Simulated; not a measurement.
# AlSiH (singlet): trial inputs and their diagnosis at distance Si1–Al2 = 3.191 Å

3 inputs are run for AlSiH (singlet) as typed; the log has to tell whether the result can be used and what must change.

The runs use an electronic-structure code, Gaussian basis; the settings change from run to run.

22 further runs of the same task are left out: 4 for a known fault of the program, 1 for a mislabelled method, 12 that didn't finish, 5 set aside as unsound or not needed.

### Step 1. What is computed

The geometry derives from a PBE0/def2-TZVP stationary point (not a proven minimum). One bond is set to the value named and the two fragments are kept rigid.

3 atoms, charge 0, spin multiplicity 1.

Atoms are counted from 1 here; the program's logs count them from 0.

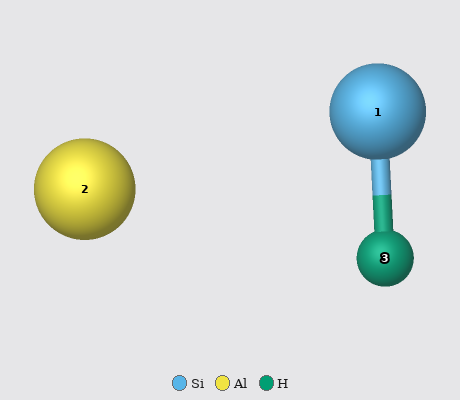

The geometry (silicon blue, aluminium yellow, hydrogen teal); atoms are numbered from 1 in the order of the file.

### Step 2. Try 1

Contents of in.yaml:

```yaml
crystal:
  periodic: [false, false, false]
  atoms:
    - {symbol: Si, position_ang: [0.000000, -0.139772, 2.909335]}
    - {symbol: Al, position_ang: [0.000000, 0.043340, -3.117916]}
    - {symbol: H, position_ang: [0.000000, 2.734506, 2.397016]}
basis:
  gaussian: {orbitals: STO-3G}
correlation: {method: fci, electrons: outside_noble_gas}
```

Command:

```bash
$ dft run in.yaml --threads 1 --pin off --events-out ev --progress --plain --max-ram 2393MiB
```

Output:

```text
Functional definition: HF
  name "HF"
  cite "Fock, Z. Phys. 61, 126 (1930) doi:10.1007/BF01340294"
  parent pbe
  exchange = exact_x
  correlation = 0
267 factors; integrals over basis functions are off by at most 2.4e-8 eV
mean field evaluation 1: about -14273.4430 eV, gradient 7.9e0 eV
mean field evaluation 2: about -14273.4480 eV, gradient 7.9e0 eV
mean field evaluation 4: about -14273.5400 eV, gradient 6.3e0 eV
mean field evaluation 8: about -14273.6678 eV, gradient 5.4e0 eV
mean field evaluation 16: about -14274.3717 eV, gradient 1.0e-3 eV
mean field evaluation 32: about -14274.4465 eV, gradient 6.3e-4 eV
mean field evaluation 64: about -14274.4448 eV, gradient 1.5e-2 eV
mean field evaluation 96: about -14274.4454 eV, gradient 4.8e-2 eV
mean field evaluation 128: about -14274.3621 eV, gradient 6.8e-1 eV
mean field -14274.44646028 eV, -524.5762318481 hartree, gradient 8.3e-7 eV, S^2 0.000000; 11 other end points of the search recorded, 0 dependent functions left out; unrestricted orbitals would lower it
mean field evaluation 160: about -14277.0208 eV, gradient 4.1e0 eV
determinant -14274.44646028 eV, -524.5762318481 hartree, with singles and doubles -14277.82407010 eV, -524.7003567193 hartree
determinant -14274.37165329 eV, -524.5734827418 hartree, with singles and doubles -14277.81580743 eV, -524.7000530720 hartree
determinant -14274.44646028 eV, -524.5762318481 hartree, with singles and doubles -14283.04686008 eV, -524.8922907111 hartree
determinant -14274.37165329 eV, -524.5734827418 hartree, with singles and doubles -14279.81926263 eV, -524.7736786925 hartree
unrestricted determinant -14279.69905278 eV, -524.7692610618 hartree, S^2 1.9422
10 core orbitals not correlated: weight in the atoms' cores, before any rotation towards them, 1.000 or more for the frozen orbitals, at most 0.000 for the correlated occupied ones
reference -14274.44646028 eV, -524.5762318481 hartree; 4, 4 occupied and 5, 5 virtual orbitals, 267 factors
state -14281.56988077 eV, -524.8380127224 hartree
10 core orbitals not correlated: weight in the atoms' cores, before any rotation towards them, 1.000 or more for the frozen orbitals, at most 0.000 for the correlated occupied ones
state -14281.57364463 eV, -524.8381510418 hartree
Total energy: -14281.57364463 eV, -524.8381510418 hartree
```

Run time: 0.9 s. Hardware: 1 thread of AMD EPYC 9R45, shared host.

Diagnosis: The run converged, which proves nothing about the input. The coordinates are scaled by the bohr-ångström factor. The shortest distance is 2.92 Å, against 1.54 Å in the geometry of step 1. Its energy belongs to another geometry. Fix: restore the coordinates in ångström.

### Step 3. Try 2

Contents of in.yaml:

```yaml
crystal:
  periodic: [false, false, false]
  atoms:
    - {symbol: Si, position_ang: [0.000000, -0.073965, 1.539575]}
    - {symbol: Al, position_ang: [0.000000, 0.022935, -1.649953]}
    - {symbol: H, position_ang: [0.000000, 1.447058, 1.268464]}
basis:
  gaussian: {orbitals: 6-31G}
magnetization: {spin_polarized: false}
correlation: {method: fic_mrcisd_q, electrons: outside_noble_gas}
```

Launched as before.

Output:

```text
Error: this correlation method needs an active space: name one as the reference
```

Wall time 0.03 s (1 thread of AMD EPYC 9R45, shared host).

Diagnosis: The run was refused. This method needs an active space and has none. Cure: add an active_space block.

### Step 4. Try 3

Contents of in.yaml:

```yaml
crystal:
  periodic: [false, false, false]
  atoms:
    - {symbol: Si, position_ang: [0.000000, -0.073965, 1.539575]}
    - {symbol: Al, position_ang: [0.000000, 0.022935, -1.649953]}
    - {symbol: H, position_ang: [0.000000, 1.447058, 1.268464]}
basis:
  gaussian: {orbitals: def2-SVP}
correlation: {active_space: {ras: {orbitals: [4, 0, 27], electrons: 5, max_holes: 2, max_particles: 2}, fixed_orbitals: true}}
accuracy: high
output: {forces: true}
```

Launched as before.

Output:

```text
Functional definition: HF
  name "HF"
  cite "Fock, Z. Phys. 61, 126 (1930) doi:10.1007/BF01340294"
  parent pbe
  exchange = exact_x
  correlation = 0
699 factors; integrals over basis functions are off by at most 3.8e-9 eV
mean field evaluation 1: about -14452.3846 eV, gradient 7.3e0 eV
mean field evaluation 2: about -14452.3863 eV, gradient 7.3e0 eV
mean field evaluation 4: about -14452.9007 eV, gradient 9.8e-1 eV
mean field evaluation 8: about -14452.9143 eV, gradient 1.4e-3 eV
mean field evaluation 16: about -14448.8938 eV, gradient 2.7e0 eV
mean field evaluation 32: about -14451.3732 eV, gradient 2.1e-1 eV
mean field evaluation 64: about -14447.8418 eV, gradient 8.0e0 eV
mean field -14452.91429221 eV, -531.1348037014 hartree, gradient 4.0e-8 eV, S^2 0.000000; 8 other end points of the search recorded, 0 dependent functions left out
reference -14452.91429221 eV, -531.1348037014 hartree; 14, 14 occupied and 27, 27 virtual orbitals, 699 factors
Error: 5 electrons in 31 orbitals form no window around the highest filled level of the reference
```

It took 0.36 s on 1 thread of AMD EPYC 9R45, shared host.

**Diagnosis.** The run stopped with an error. The electron count of the restricted space is wrong. Cure: count the correlated electrons again.

### Step 5. How the runs ended

```tsv
try	level	ended	cause	time
1	FCI/STO-3G	converged	the coordinates are scaled by the bohr-ångström factor	0.9 s
2	'fic_mrcisd_q'/6-31G	refused	this method needs an active space and has none	0.03 s
3	CISD/def2-SVP	stopped by an error	the electron count of the restricted space is wrong	0.36 s
```

1 converged, 1 refused, 1 stopped by an error. The input that converges on a wrong geometry or spin is the dangerous one: no error points at it, so geometry and ⟨S²⟩ have to be checked.
